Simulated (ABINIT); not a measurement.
# A GW chain in ABINIT: LiBr (Fm-3m), part 2 of 2

How does a plane-wave GW calculation on LiBr (Fm-3m) run from the first input to the gap?

ABINIT 10.8.3; PBE and many-body steps on it, plane waves. Known limits of the many-body steps: not at the basis limit; no spin-orbit coupling; coarse k mesh.

So far. Step 2 (Ground state): The gap is direct, at Γ. Step 3 (Bands along the symmetry lines): The gap is 4.933 eV, −0.005 eV from the run before at this level.

## Step 4: Empty states on the mesh, 4×4×4 mesh, 40 bands

Level of this step: DFT, PBE, plane waves, norm-conserving pseudopotentials (ABINIT).

The sums over transitions need many empty states on a uniform mesh; this step solves for them.

The input, run.abi:

```
acell 3*1.0 Angstrom
rprim 
  0.000000000000 2.750650000000 2.750650000000
  2.750650000000 0.000000000000 2.750650000000
  2.750650000000 2.750650000000 0.000000000000
ntypat 2
znucl 3 35
natom 2
typat 1 2
xred 
  0.000000000000 0.000000000000 0.000000000000
  0.500000000000 0.500000000000 0.500000000000
pp_dirpath "pseudos"
pseudos "Li.upf, Br.upf"
ecut 33
ngkpt 4 4 4
nshiftk 1
shiftk 0 0 0
kptopt 1
chksymbreak 0
iscf -2
irdden 1
istwfk *1
nband 40
nbdbuf 4
tolwfr 1e-09
nstep 60
prtvol 0
indata_prefix "in"
outdata_prefix "out"
tmpdata_prefix "tmp"
```

The run is started by

```console
> OMP_NUM_THREADS=1 mpirun -n 4 abinit run.abi > log
```

Numbers of over 12 decimals in the logs are rounded to 6 here.

The log of the run:

```text
.Version 10.8.3 of ABINIT. v10.8.2 released Aug 2026.

 Symmetries : space group Fm -3 m (#225); Bravais cF (face-center cubic)
[... echo of the input left out ...]
== DATASET  1 ==================================================================
-   mpi_nproc: 4, omp_nthreads: 1 (-1 if OMP is not activated)

--- !DatasetInfo
iteration_state: {dtset: 1, }
dimensions: {natom: 2, nkpt: 8, mband: 40, nsppol: 1, nspinor: 1, nspden: 1, mpw: 2637, }
cutoff_energies: {ecut:  33.0, pawecutdg:  -1.0, }
electrons: {nelect:   1.00000000E+01, charge:   0.00000000E+00, occopt:   1.00000000E+00, tsmear:   1.00000000E-02, }

 Real(R)+Recip(G) space primitive vectors, cartesian coordinates (Bohr,Bohr^-1):
 R(1)=  0.0000000  5.1979752  5.1979752  G(1)= -0.0961913  0.0961913  0.0961913
 R(2)=  5.1979752  0.0000000  5.1979752  G(2)=  0.0961913 -0.0961913  0.0961913
 R(3)=  5.1979752  5.1979752  0.0000000  G(3)=  0.0961913  0.0961913 -0.0961913
 Unit cell volume ucvol=  2.8088762E+02 bohr^3
 Angles (23,13,12)=  6.00000000E+01  6.00000000E+01  6.00000000E+01 degrees

 getcut: wavevector=  0.0000  0.0000  0.0000  ngfft=  40  40  40
         ecut(hartree)=     33.000   => boxcut(ratio)=   2.10421

--- Pseudopotential description ------------------------------------------------
- Li Generated using ONCVPSP code by D. R. Hamann
-  3.00000   3.00000  171031                  znucl, zion, pspdat
12 -101130 1 -1 1944                          pspcod,pspxc,lmax,lloc,mmax
     nproj     2     2     0
  pspatm : epsatm=    2.74360059
         --- l  ekb(1:nproj) -->
             0   -4.951544   -1.544797
             1   -2.250661   -0.474685
 pspatm: atomic psp has been read  and splines computed

- Br Generated using ONCVPSP code by D. R. Hamann
- 35.00000   7.00000  171031                  znucl, zion, pspdat
12 -101130 2 -1 1098                          pspcod,pspxc,lmax,lloc,mmax
     nproj     2     2     2
  pspatm : epsatm=   11.64859065
         --- l  ekb(1:nproj) -->
             0    8.455549    0.878460
[...]
pspatm: atomic psp has been read  and splines computed

--------------------------------------------------------------------------------

================================================================================
 prteigrs : about to open file out_EIG
 Non-SCF case, kpt    1 (  0.00000  0.00000  0.00000), residuals and eigenvalues=
  9.78E-10  9.76E-10  5.79E-11  7.21E-11  5.61E-10  5.31E-10  1.29E-10  3.85E-10
  4.49E-10  1.07E-10  7.39E-11  4.14E-10  1.48E-10  3.34E-10  2.35E-10  1.22E-10
  1.34E-10  1.57E-10  5.47E-10  8.83E-11  1.17E-10  1.11E-10  5.65E-10  6.44E-10
[...]
-1.6073E+00 -4.7083E-01  2.2829E-02  2.2829E-02  2.2829E-02  2.0430E-01
  4.0939E-01  4.0939E-01  4.0939E-01  4.7298E-01  4.7298E-01  4.7298E-01
  5.0909E-01  5.0909E-01  5.3549E-01  8.4102E-01  1.1043E+00  1.1043E+00
  1.1043E+00  1.1262E+00  1.1262E+00  1.1262E+00  1.2458E+00  1.2458E+00
  1.2503E+00  1.2503E+00  1.2503E+00  1.4337E+00  1.4337E+00  1.4337E+00
  1.4821E+00  1.5348E+00  1.5348E+00  1.7013E+00  1.7013E+00  1.7013E+00
  1.7312E+00  1.7312E+00  1.7312E+00  1.7398E+00
 prteigrs : prtvol=0 or 1, do not print more k-points.

--- !ResultsGS
iteration_state: {dtset: 1, }
comment   : Summary of ground state results
lattice_vectors:
- [  0.0000000,   5.1979752,   5.1979752, ]
- [  5.1979752,   0.0000000,   5.1979752, ]
- [  5.1979752,   5.1979752,   0.0000000, ]
lattice_lengths: [   7.35105,    7.35105,    7.35105, ]
lattice_angles: [ 60.000,  60.000,  60.000, ] # degrees, (23, 13, 12)
lattice_volume:   2.8088762E+02
convergence: {deltae:  0.000E+00, res2:  0.000E+00, residm:  9.832E-10, diffor:  0.000E+00, }
etotal    :  -2.30510544E+01
entropy   :   0.00000000E+00
fermie    :   2.28292420E-02
cartesian_stress_tensor: null
pressure_GPa: null
xred      :
- [  0.0000E+00,   0.0000E+00,   0.0000E+00, Li]
- [  5.0000E-01,   5.0000E-01,   5.0000E-01, Br]
cartesian_forces: null
force_length_stats: {min: null, max: null, mean: null, }

 Integrated electronic density in atomic spheres:
 ------------------------------------------------
 Atom  Sphere_radius  Integrated_density
[...]
================================================================================

 ----iterations are completed or convergence reached----

 Mean square residual over all n,k,spin=   39.431E-11; max=  98.322E-11
 reduced coordinates (array xred) for    2 atoms
       0.000000000000      0.000000000000      0.000000000000
       0.500000000000      0.500000000000      0.500000000000

 cartesian coordinates (angstrom) at end:
    1      0.000000     0.000000     0.000000
    2      2.750650     2.750650     2.750650
 length scales=  1.889726125908  1.889726125908  1.889726125908 bohr
              =  1.000000000000  1.000000000000  1.000000000000 angstroms
 prteigrs : about to open file out_EIG
 Eigenvalues (hartree) for nkpt=   8  k points:
 kpt#   1, nband= 40, wtk=  0.01563, kpt=  0.0000  0.0000  0.0000 (reduced coord)
[...]
1.25034    1.25034    1.25034    1.43374    1.43374    1.43374    1.48205    1.53480
   1.53480    1.70130    1.70130    1.70130    1.73116    1.73116    1.73116    1.73982
 prteigrs : prtvol=0 or 1, do not print more k-points.

== END DATASET(S) ==============================================================
================================================================================

 -outvars: echo values of variables after computation  --------
            nband          40
             nkpt           8
          spgroup         225
 [... the other variables as echoed above ...]

 Calculation completed.
```

Run time: 5.7 s. Hardware: 4 MPI ranks of Arm Neoverse V1, shared host; peak memory 0.25 GiB; 22 s of CPU time.

Numbers from this step:

- gap: 4.938 eV
- k of the valence top: 0, 0, 0
- k of the conduction bottom: 0, 0, 0
- least direct gap: 4.938 eV
- k points computed: 8
- lowest point of the top converged band, above the valence top: 41.71 eV

On this mesh the gap is 4.938 eV.

## Step 5: Screening, 4×4×4 mesh, 36 bands, screening to 108.8 eV

The RPA dielectric matrix is built and inverted for each q.

This step: RPA screening on PBE, plane waves, norm-conserving pseudopotentials.

Edit run.abi of step 4 so:

```diff
@@ -20,10 +20,11 @@
 chksymbreak 0
-iscf -2
-irdden 1
 istwfk *1
-nband 40
-nbdbuf 4
-tolwfr 1e-09
-nstep 60
-prtvol 0
+occopt 1
+irdwfk 1
+optdriver 3
+nband 36
+ecuteps 4
+inclvkb 2
+awtr 1
+symchi 1
 indata_prefix "in"
```

The log of the run:

```text
.Version 10.8.3 of ABINIT. v10.8.2 released Aug 2026.

 Symmetries : space group Fm -3 m (#225); Bravais cF (face-center cubic)
[... echo of the input left out ...]
== DATASET  1 ==================================================================
-   mpi_nproc: 4, omp_nthreads: 1 (-1 if OMP is not activated)

--- !DatasetInfo
iteration_state: {dtset: 1, }
dimensions: {natom: 2, nkpt: 8, mband: 36, nsppol: 1, nspinor: 1, nspden: 1, mpw: 2637, }
cutoff_energies: {ecut:  33.0, pawecutdg:  -1.0, }
electrons: {nelect:   1.00000000E+01, charge:   0.00000000E+00, occopt:   1.00000000E+00, tsmear:   1.00000000E-02, }

 SCREENING: Calculation of the susceptibility and dielectric matrices

 Based on a program developped by R.W. Godby, V. Olevano, G. Onida, and L. Reining.
 Incorporated in ABINIT by V. Olevano, G.-M. Rignanese, and M. Torrent.
.Using double precision arithmetic ; gwpc =  8

[... cell and pseudopotentials left out ...]
--------------------------------------------------------------------------------

 ==== K-mesh for the wavefunctions ====
 Number of points in the irreducible wedge :     8
[... list of points left out ...]
 Together with 48 symmetry operations and time-reversal symmetry
 yields    64 points in the full Brillouin Zone.

 ==== Q-mesh for the screening function ====
 Number of points in the irreducible wedge :     8
[... list of points left out ...]
 Together with 48 symmetry operations and time-reversal symmetry
 yields    64 points in the full Brillouin Zone.

 setmesh: FFT mesh size selected  =    25x   25x   25
          total number of points  =        15625

 vcoul_init : cutoff-mode = AUXILIARY_FUNCTION
 q-points for optical limit:   1
     1)      0.000010    0.000020    0.000030

- screening: taking advantage of time-reversal symmetry
- Maximum band index for partially occupied states nbvw = 5
- Remaining bands to be divided among processors   nbcw = 31
- Number of bands treated by each node ~7

 Number of electrons calculated from density =   10.0000; Expected =   10.0000
 average of density, n =  0.035601
 r_s =    1.8857
 omega_plasma =   18.2008 [eV]

 calculating chi0 at frequencies [eV] :
  1    0.000000E+00    0.000000E+00
  2    0.000000E+00    1.820075E+01

--------------------------------------------------------------------------------
  q-point number  1        q = ( 0.000000, 0.000000, 0.000000) [r.l.u.]
--------------------------------------------------------------------------------
[... chi0 elements left out ...]
 For q-point:  0.000010 0.000020 0.000030
  dielectric constant =   3.3374
  dielectric constant without local fields =   3.9480

  Average fulfillment of the sum rule on Im[epsilon] for q-point    1 :     63.00  [%]
[... wings left out ...]
  q-point number  2        q = ( 0.250000, 0.000000, 0.000000) [r.l.u.]
--------------------------------------------------------------------------------
[... chi0 elements left out ...]
  Average fulfillment of the sum rule on Im[epsilon] for q-point    2 :     81.53  [%]

 [... 6 further q-points ...]
```

The job ended after 3.7 s (4 MPI ranks; peak memory 0.42 GiB).

This step gave:

```
ε∞ with local fields, on this mesh, along the program's q direction : 3.337
the same without local fields                                       : 3.948
plasma frequency                                                    : 18.20 eV
plane waves in the screening matrix                                 : 113
```

Local fields lower ε∞ by 15 %. On a Γ-centred mesh this coarse the value itself is usually too large, while a short band sum pulls it down.

## Step 6: Self-energy, 4×4×4 mesh, 36 bands, screening to 108.8 eV

The self-energy is evaluated for the states that the input lists, and the levels follow from it, in one-shot runs by the linearised quasiparticle equation.

This step: G0W0 on PBE, plane waves, norm-conserving pseudopotentials.

Edit run.abi of step 5 so:

```diff
@@ -23,8 +23,15 @@
 irdwfk 1
-optdriver 3
+optdriver 4
 nband 36
+gwcalctyp 0
+ecutsigx 33
+symsigma 1
+nkptgw 1
+kptgw 
+  0.0000000000 0.0000000000 0.0000000000
+bdgw 
+  3 9
 ecuteps 4
-inclvkb 2
-awtr 1
-symchi 1
+irdscr 1
+ppmodel 1
 indata_prefix "in"
```

The log of the run:

```text
.Version 10.8.3 of ABINIT. v10.8.2 released Aug 2026.

 Symmetries : space group Fm -3 m (#225); Bravais cF (face-center cubic)
[... echo of the input left out ...]
== DATASET  1 ==================================================================
-   mpi_nproc: 4, omp_nthreads: 1 (-1 if OMP is not activated)

--- !DatasetInfo
iteration_state: {dtset: 1, }
dimensions: {natom: 2, nkpt: 8, mband: 36, nsppol: 1, nspinor: 1, nspden: 1, mpw: 2637, }
cutoff_energies: {ecut:  33.0, pawecutdg:  -1.0, }
electrons: {nelect:   1.00000000E+01, charge:   0.00000000E+00, occopt:   1.00000000E+00, tsmear:   1.00000000E-02, }

 SIGMA: Calculation of the GW corrections

 Based on a program developped by R.W. Godby, V. Olevano, G. Onida, and L. Reining.
 Incorporated in ABINIT by V. Olevano, G.-M. Rignanese, and M. Torrent.
.Using double precision arithmetic ; gwpc =  8

[... cell and pseudopotentials left out ...]
--------------------------------------------------------------------------------

 ==== K-mesh for the wavefunctions ====
 Number of points in the irreducible wedge :     8
[... list of points left out ...]
 Together with 48 symmetry operations and time-reversal symmetry
 yields    64 points in the full Brillouin Zone.

 ==== Q-mesh for screening function ====
 Number of points in the irreducible wedge :     8
[... list of points left out ...]
 Together with 48 symmetry operations and time-reversal symmetry
 yields    64 points in the full Brillouin Zone.

 vcoul_init : cutoff-mode = AUXILIARY_FUNCTION
 q-points for optical limit:   1
     1)      0.000010    0.000020    0.000030
 setmesh: FFT mesh size selected  =    40x   40x   40
          total number of points  =        64000

 Number of electrons calculated from density =   10.0000; Expected =   10.0000
 average of density, n =  0.035601
 r_s =    1.8857
 omega_plasma =   18.2008 [eV]

 === KS Band Gaps ===
  >>>> For spin  1
   Minimum direct gap =   4.9381 [eV], located at k-point      :   0.0000  0.0000  0.0000
   Fundamental gap    =   4.9381 [eV], Top of valence bands at :   0.0000  0.0000  0.0000
                                       Bottom of conduction at :   0.0000  0.0000  0.0000
 SIGMA fundamental parameters:
 PLASMON POLE MODEL  1
 number of plane-waves for SigmaX                 2637
 number of plane-waves for SigmaC and W            113
 number of plane-waves for wavefunctions          2637
 number of bands                                    36
 number of independent spin polarizations            1
 number of spinorial components                      1
 number of k-points in IBZ                           8
 number of q-points in IBZ                           8
 number of symmetry operations                      48
 number of k-points in BZ                           64
 number of q-points in BZ                           64
 number of frequencies for dSigma/dE                 9
 frequency step for dSigma/dE [eV]                0.25
 number of omega for Sigma on real axis              0
 max omega for Sigma on real axis  [eV]           0.00
 zcut for avoiding poles [eV]                     0.10

 EPSILON^-1 parameters (SCR file):
 dimension of the eps^-1 matrix on file            113
 dimension of the eps^-1 matrix used               113
 number of plane-waves for wavefunctions          2637
 number of bands                                    36
 number of q-points in IBZ                           8
 number of frequencies                               2
 number of real frequencies                          1
 number of imag frequencies                          1

 matrix elements of self-energy operator (all in [eV])

 Perturbative Calculation

--- !SelfEnergy_ee
iteration_state: {dtset: 1, }
kpoint     : [   0.000,    0.000,    0.000, ]
spin       : 1
KS_gap     :    4.938
QP_gap     :    6.868
Delta_QP_KS:    1.930
data: !SigmaeeData |
     Band     E0 <VxcDFT>   SigX SigC(E0)      Z dSigC/dE  Sig(E)    E-E0       E
        3   0.621 -13.199 -16.749   2.272   0.811  -0.233 -14.235  -1.036  -0.415
        4   0.621 -13.199 -16.749   2.272   0.811  -0.233 -14.235  -1.036  -0.415
        5   0.621 -13.199 -16.749   2.272   0.811  -0.233 -14.235  -1.036  -0.415
        6   5.559  -8.498  -4.276  -3.162   0.842  -0.187  -7.605   0.893   6.453
        7  11.140  -8.410  -3.721  -3.349   0.833  -0.201  -7.294   1.116  12.256
        8  11.140  -8.410  -3.721  -3.349   0.833  -0.201  -7.294   1.116  12.256
        9  11.140  -8.410  -3.721  -3.349   0.833  -0.201  -7.294   1.116  12.256

== END DATASET(S) ==============================================================
================================================================================

 -outvars: echo values of variables after computation  --------
           etotal      0.0000000000E+00
            nband          36
             nkpt           8
          spgroup         225
 [... the other variables as echoed above ...]

 Calculation completed.
```

Wall time 2.5 s (4 MPI ranks); peak memory 0.14 GiB.

This step gave:

- G0W0 gap on the points computed: 6.868 eV
- starting gap on the mesh: 4.938 eV
- k of the valence top: 0, 0, 0
- k of the conduction bottom: 0, 0, 0
- Z at the valence top: 0.811
- Z at the conduction bottom: 0.842
- least direct G0W0 gap on the computed points: 6.868 eV

The gap on the mesh goes from 4.94 eV to 6.87 eV, a correction of +1.93 eV.

Limits: finite bands, cutoff and mesh; no spin-orbit coupling; coarse k mesh. v1 is the top filled band, c1 the lowest empty one. The levels before and after the correction (eV, zero at the valence-band top of each column):

```tsv
	conduction bottom	valence top
Kohn-Sham	4.94	0.00
G0W0	6.87	0.00
```

```tsv
	level	energy (eV)
Kohn-Sham	Γ v3-v1	0.000
Kohn-Sham	Γ c1	4.938
Kohn-Sham	Γ c2-c4	10.519
G0W0	Γ v3-v1	0.000
G0W0	Γ c1	6.868
G0W0	Γ c2-c4	12.671
```

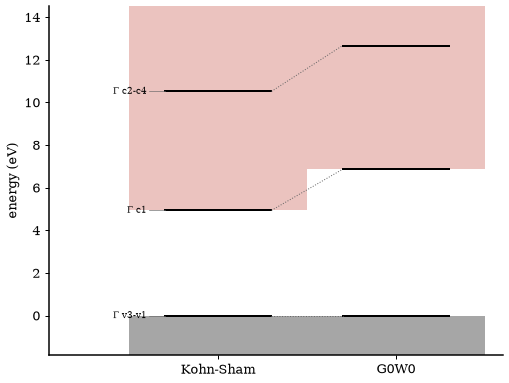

Levels before and after the correction. Shaded: valence and conduction bands.

## Step 7: Where the time went

Times are wall times on 4 MPI ranks of Arm Neoverse V1, shared host, good to a factor of about two.

```tsv
step	time	share	memory (GiB)
ground state	5.1 s	22 %	0.28
bands along the symmetry lines	6.5 s	28 %	0.26
empty states on the mesh	5.7 s	24 %	0.25
screening	3.7 s	16 %	0.42
self-energy	2.5 s	11 %	0.14
```

## Step 8: Summary of results

```yaml
pbe_gap: 4.93 eV, indirect (only 5 meV under the direct gap)
g0w0_gap_on_the_mesh: 6.87 eV
gw_settings: 4×4×4 mesh, 36 bands, screening to 108.8 eV, Godby-Needs plasmon pole
known_limits: not at the basis limit; no spin-orbit coupling; coarse k mesh
```

**Reading.** G0W0 moves the gap on the mesh from 4.94 eV to 6.87 eV (+1.93 eV), with Z of 0.81 and 0.84 at the edges. Local fields lower the RPA ε∞ on this mesh from 3.95 to 3.34; a Γ-centred mesh this coarse tends to raise both, most where the direct gap is narrow, while a short band sum lowers them. Only 1 of the mesh's irreducible points was corrected, so a valley elsewhere could overtake. Bands and cutoff are finite, so the gap is not at the basis limit. The miss can reach some tenths of an eV and take either sign; the mesh is an error of its own. In the G0W0 run levels were corrected at 1 k point alone, so a gap called «on the mesh» is the least over those, and an edge elsewhere would be missed. The 4×4×4 mesh is coarse for this cell, which bears on the long-range parts of exchange and screening. The many-body steps are scalar-relativistic: spin-orbit coupling is not in them.

[Paths, hosts, dates, memory and timing lines, banners, echoed tables and standing remarks are left out of the program output.]

[Logs are printed without paths, hosts, clocks, repeated set-up lines and the standing remarks that a program may print on its own settings, such as how far it seeks lower states.]

[Runs of the session that timed out or met a known fault of the program may be left out.]

[Hosts, paths, dates, database ids (printed as entryN), source tags and the programs' standing remarks are cut or masked in the printed files.]

[G0W0 gaps are taken among the corrected bands and points alone; a level outside them can change the order at an edge.]

[Where the unnamed code stands beside ABINIT at settings called matched, ABINIT's density can come from a denser mesh and the files from another edition; pairs whose starting gaps differed by over 0.03 eV were left out, so agreement reads better than it is.]
